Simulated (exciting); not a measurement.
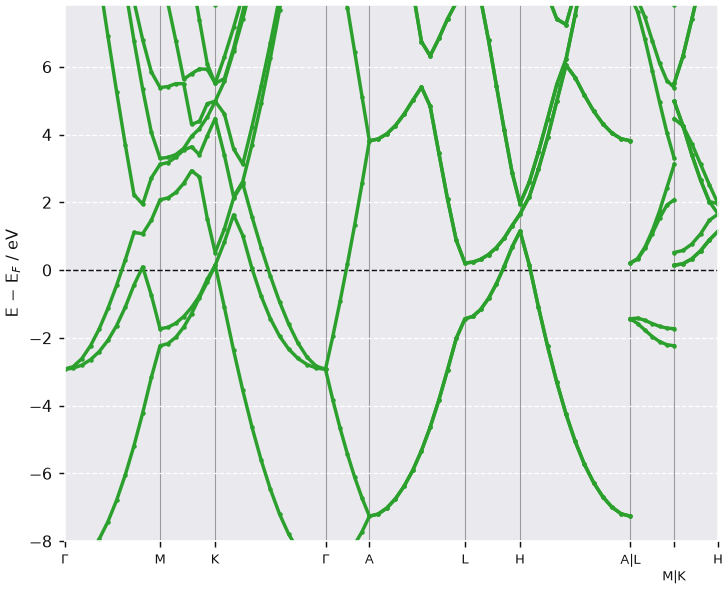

Band structure. Energies are counted from the Fermi level.

**What lattice type does the k path imply?**

A hexagonal (primitive) lattice: the path Γ–M–K–Γ–A–L–H–A|L–M|K–H runs through the special points of its Brillouin zone.

System: hcp Cd, space group P6_3/mmc (No. 194), 2 atoms in the cell.

```cif
data_structure
_symmetry_space_group_name_H-M 'P6_3/mmc'
_symmetry_Int_Tables_number 194
_cell_length_a 2.9789
_cell_length_b 2.9789
_cell_length_c 5.6177
_cell_angle_alpha 90.000
_cell_angle_beta 90.000
_cell_angle_gamma 120.000
_cell_volume 43.17
loop_
_atom_site_label
_atom_site_type_symbol
_atom_site_symmetry_multiplicity
_atom_site_Wyckoff_symbol
_atom_site_fract_x
_atom_site_fract_y
_atom_site_fract_z
_atom_site_occupancy
Cd1 Cd 2 c 0.66667 0.33333 0.75000 1
```

Method: RPBE with D2 dispersion, all-electron LAPW+lo, shipped species files, valence relativity iora*, no spin polarisation, no spin-orbit coupling, 10×10×5 k mesh, Methfessel-Paxton smearing of 0.05 eV (exciting sodium).

**Is there a gap at the Fermi level?**

A metal: bands cross the Fermi level along this path.

Bands are joined in order of energy, so crossings between the computed points show as kinks or gaps.

Cost: the RPBE+D2 band structure behind this (2 atoms in its input) took 81 s (wall time) on one thread of Arm Neoverse V1. The host was shared with other jobs.
